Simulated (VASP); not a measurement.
# Dynamics of RbSrCO3F at finite temperature, part 3 of 3

What do the atoms of RbSrCO3F do when heated? The start is a cell from a database of measured crystal structures.

VASP 6.6.1; LDA; plane waves and PAW (Sr_sv, Rb_pv, F, O, C).

So far. Step 2 (Relax the host): The run ended after 9 ionic steps, 0.069 eV below its first step, once forces and stress met EDIFFG = -0.02. Step 3 (Relax the host again, on a new basis): The start already met the threshold, so nothing moved.

## 4. Molecular dynamics (continued)

Rows from the run:

```tsv
time (fs)	T (K)	potential (meV/atom)	conserved (meV/atom)
1.0	700	0.0	0.00
24.0	455	33.3	0.03
48.0	410	50.8	-0.04
71.0	508	62.4	-0.08
94.0	760	76.2	-0.24
117.0	974	110.0	-0.49
141.0	1118	146.8	-0.81
164.0	1032	189.8	-0.82
187.0	1167	181.9	-0.91
210.0	966	178.6	-0.96
234.0	1025	113.4	-1.13
257.0	672	90.6	-1.19
280.0	425	80.2	-1.27
303.0	434	55.6	-1.34
327.0	414	43.5	-1.42
350.0	477	32.8	-1.47
```

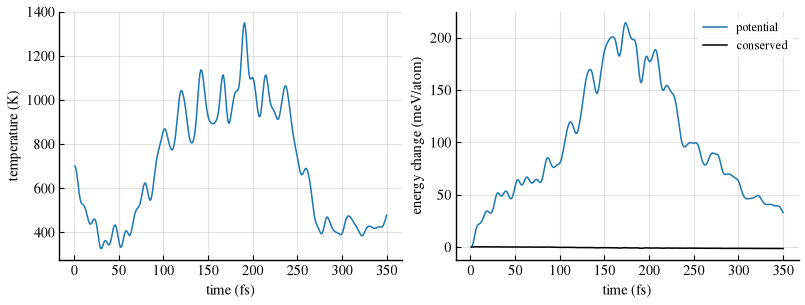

Temperature and energies against time.

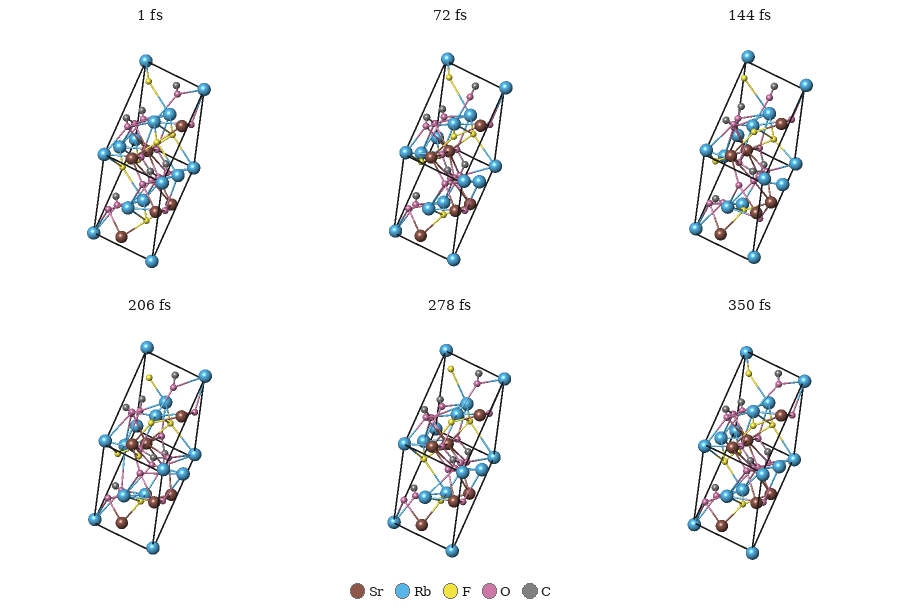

6 frames of the run. Bonds to atoms that aren't drawn are left out.

Mean square displacement at the end: Sr 0.010 Å², Rb 0.022 Å², F 0.13 Å², O 0.044 Å², C 0.027 Å².

Positions (Å) and forces (eV/Å) at 350.0 fs:

```xyz
28
Lattice="-7.797 4.502 4.700 7.797 -4.502 4.700 2.599 4.502 -4.700" Properties=species:S:1:pos:R:3:forces:R:3 pbc="T T T"
Sr    0.071    3.051    2.328   -0.520   -0.645    0.368
Sr    7.831   -1.596    2.327   -0.039    0.424    0.592
Sr    2.641   -1.441    2.355   -0.482    0.025    0.688
Sr    2.683   -1.460    6.958   -0.434   -0.374    0.281
Rb    2.509    4.370    4.758    0.364    0.073   -0.038
Rb   -0.093    0.066    4.770    0.176   -0.481   -0.375
Rb   -2.590    4.652    0.004   -0.037   -0.246   -0.096
Rb   -2.604    4.370    4.672   -0.009   -0.146    0.061
F    -0.022    3.006    0.031   -0.019    0.069   -0.383
F    -0.041    2.630    4.740   -0.079    0.574   -0.353
F    -2.682    7.348    0.105    0.177    0.140   -1.056
F     2.464   -0.926    4.694    0.172   -0.196    0.092
O     1.488    0.863    2.398   -0.292    0.031   -0.027
O     1.544    0.809    7.349   -1.154   -0.210   -0.046
O    -1.177    5.376    2.472   -1.296   -1.899   -0.336
O     6.766    0.914    1.904   -0.633   -0.172    0.098
O     3.686    0.896    2.159    0.642    0.802    0.092
O    -4.045    5.299    2.477    0.733   -0.690    0.069
O     1.064    5.342    2.449    0.304   -0.349   -0.270
O     1.134    5.304   -2.431    0.301    1.064    0.111
O     2.489    2.857    2.349    1.387   -1.377    0.000
O     2.692    2.710   -2.418   -0.959    0.012    0.157
O     5.104   -1.749    2.567    0.999    0.103   -0.452
O    -2.556    2.806    2.200    0.825    1.200    0.243
C     2.581    1.537    2.313   -1.006    0.644   -0.214
C    -5.159    5.928    2.473    0.994    1.342   -0.167
C    -0.064    5.950    2.467    0.697    2.643    0.923
C    -2.515    1.546    2.116   -0.808   -2.375    0.030
```

Numbers from this step:

| Property | Result |
| --- | --- |
| electronic cycles | 1517 |
| electrons | 184 |
| mean temperature over the second half | 704.3 K |
| mean potential energy over the second half | -7.036 eV/atom |
| drift of conserved energy | -3.134 meV/atom/ps |

The pair distribution g(r) has structure finer than the step of the table below, so its rows give means over 0.5 Å, whole bins alone (the curve runs from 0.0429 to 5.96 Å). Peaks (Å: height): O-O 2.27: 6.66, 2.96: 1.24, 5.19: 2.10; O-Sr 2.53: 6.77, 4.24: 1.61, 5.44: 2.04; O-Rb 2.79: 5.48, 4.50: 2.94; Sr-Sr 4.67: 3.21, 5.10: 5.16; Sr-Rb 3.64: 7.14, 3.90: 6.28.

Second half of the stage. Pair distribution g(r) against r; means over each step:

```tsv
r (Å)	O-O	O-Sr	O-Rb	Sr-Sr	Sr-Rb	Rb-Rb
1.5	0	0	0	0	0	0
2.0	1.31	0.0456	0	0	0	0
2.5	1.11	3.94	0.979	0	0	0
3.0	0.951	1.09	2.73	0	0.0339	0
3.5	0.258	0.00355	0.502	0	3.16	0
4.0	0.232	0.456	0.755	0.00389	3.70	0.0237
4.5	1.24	0.950	2.13	1.12	0.335	1.44
5.0	1.56	1.23	0.512	2.87	0.00393	2.46
5.5	1.27	1.33	0.519	1.47	0.0666	1.33
```

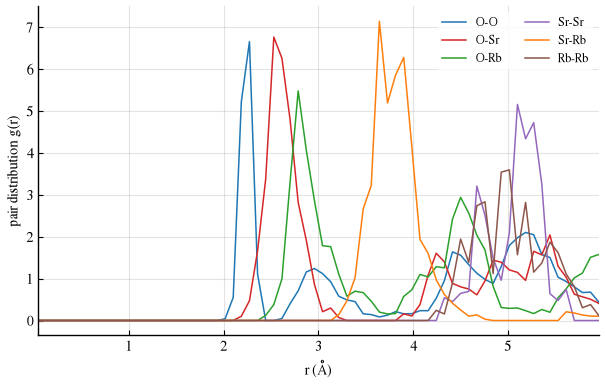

Pair distribution g(r) against r.

Beyond half the shortest lattice vector, 3.5 Å, g(r) counts periodic images.

The mean square displacement (Sr) oscillates, so the rows of the table below give means over windows of 41 fs about each position, cut where the curve ends. Its maxima inside the range that stand out by 2 % of the span (fs: Å²): 62.0: 0.0166, 208.0: 0.0752. Its minima: 88.0: 0.0137.

From every step, with the plain mean of all displacements taken off; figures from the saved frames alone differ a little. Table of mean square displacement by time; means over each step:

```tsv
time (fs)	Sr (Å²)	Rb (Å²)	F (Å²)	O (Å²)	C (Å²)
21.50	0.00669	0.0179	0.0208	0.0288	0.00758
62.50	0.0156	0.0965	0.113	0.0638	0.0141
103.50	0.0188	0.192	0.232	0.107	0.0398
144.50	0.0388	0.256	0.393	0.268	0.0789
185.50	0.0647	0.286	0.323	0.347	0.0704
226.50	0.0719	0.251	0.271	0.194	0.0809
267.50	0.0587	0.165	0.271	0.108	0.0735
308.50	0.0304	0.0666	0.258	0.0782	0.0531
```

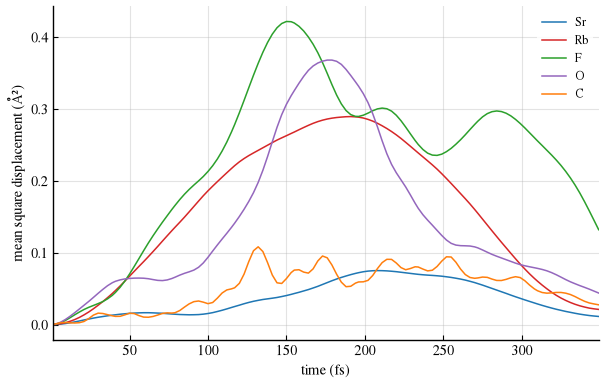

Mean square displacement, plotted against time.

## 5. Results

```json
{"stage 1 (nose, 700 to 700 K)": "mean temperature over the second half 704 K"}
```

What this shows: Over the second half of the last stage the temperature averages 704 K, against a target of 700 K at its end. The stage lasts 349 fs, and over its second half the mean square displacements average 0.052 Å² for Sr, 0.17 Å² for Rb, 0.26 Å² for F, 0.16 Å² for O and 0.064 Å² for C. The run is short and the cell small, so averages carry sampling noise and a crystal can overheat past its melting point. The potential energy still drifts in the second half, so the structure has not settled and the averages are not those of equilibrium. Pair distances beyond half the cell's width count periodic images.

Measured cost of the runs behind these results (VASP, LDA, RbSrCO3F), all on 4 MPI ranks of AMD EPYC 7R43 (Zen 3), shared host:

| run | atoms | k-mesh | cutoff | runs | wall time |
| --- | --- | --- | --- | --- | --- |
| cell relaxation | 7 | 4×4×4 | 520 eV | 2 | 18 to 91 s each |
| dynamics of 350 steps | 28 | 1×1×1 | 340 eV | 1 | 14 min |

[Lines on the potential files, build, host, timing and source positions are cut from VASP's logs without a mark.]

[Logs are printed without paths, hosts, clocks, repeated set-up lines and the standing remarks that a program may print on its own settings, such as how far it seeks lower states.]

[Hosts, paths, dates, database ids (printed as entryN), source tags and the programs' standing remarks are cut or masked in the printed files.]

[Runs that stopped without an error message from VASP are left out.]
